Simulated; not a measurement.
Run report: CH₃BSn, single-point calculation

CH₃BSn, computed with RKS B3LYP-D4/def2-TZVPP.

The geometry comes from this level: PBE0-D4/def2-TZVP.

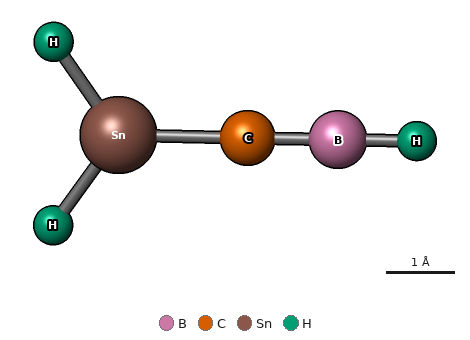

Fig. 1: The input geometry (ball-and-stick view, seen at a tilt). Sticks mark near contacts.

The input:
```yaml
crystal:
  periodic: [false, false, false]
  atoms:
    - {symbol: B, position_ang: [-0.448246, 0.386900, 2.061067]}
    - {symbol: C, position_ang: [-0.345071, 0.359700, 0.720338]}
    - {symbol: Sn, position_ang: [-0.189953, 0.327487, -1.195709]}
    - {symbol: H, position_ang: [-1.298017, -0.425879, -2.245628]}
    - {symbol: H, position_ang: [1.074934, 1.048087, -2.078087]}
    - {symbol: H, position_ang: [-0.538871, 0.410145, 3.232167]}
basis:
  gaussian: {orbitals: def2-TZVPP}
hamiltonian: {xc: {name: B3LYP}, dispersion: d4}
```

Machine: 2 threads of Arm Neoverse V2, 95 GiB of memory available, shared host.

Launched with:
```bash
dft run in.yaml --threads 2 --pin off --events-out ev --progress --plain --max-ram 4352MiB
```

What the program printed:
```
Functional definition: B3LYP
  name "B3LYP"
  cite "Stephens, Devlin, Chabalowski & Frisch, J. Phys. Chem. 98, 11623 (1994) doi:10.1021/j100096a001"
  cite "Becke, Phys. Rev. A 38, 3098 (1988) doi:10.1103/PhysRevA.38.3098"
  cite "Lee, Yang & Parr, Phys. Rev. B 37, 785 (1988) doi:10.1103/PhysRevB.37.785"
  cite "Vosko, Wilk & Nusair, Can. J. Phys. 58, 1200 (1980) doi:10.1139/p80-159"
  parameter a0 = 0.2
  parameter ax = 0.72
  parameter ac = 0.81
  exchange = (1 - a0 - ax)*slater_x + ax*b88_x + a0*exact_x
  correlation = (1 - ac)*vwn_rpa_c + ac*lyp_c
958 factors; their error is unknown
mean field evaluation 1: about -7578.7733 eV, gradient 7.3e1 eV
mean field evaluation 2: about -7474.2174 eV, gradient 1.5e2 eV
mean field evaluation 4: about -7590.5740 eV, gradient 2.7e1 eV
mean field evaluation 8: about -7592.6379 eV, gradient 1.0e-1 eV
mean field evaluation 16: about -7592.6952 eV, gradient 1.9e-4 eV
mean field -7592.69524223 eV, -279.0264036383 hartree, gradient 2.7e-5 eV, S^2 0.000000; 0 other end points of the search recorded, 0 dependent functions left out
reference -7592.69550141 eV, -279.0264131631 hartree; 18, 18 occupied and 136, 136 virtual orbitals, 958 factors
Total energy: -7592.88877955 eV, -279.0335160036 hartree
```

Summary:

```csv
quantity,value
outcome,converged
total energy,−7592.8888 eV
mean-field energy,−7592.6955 eV
dispersion energy,−0.1933 eV
SCF solution under orbital rotations,stable
wall time,1.9 s (CPU time 3.5 s)
peak memory,0.34 GiB
```
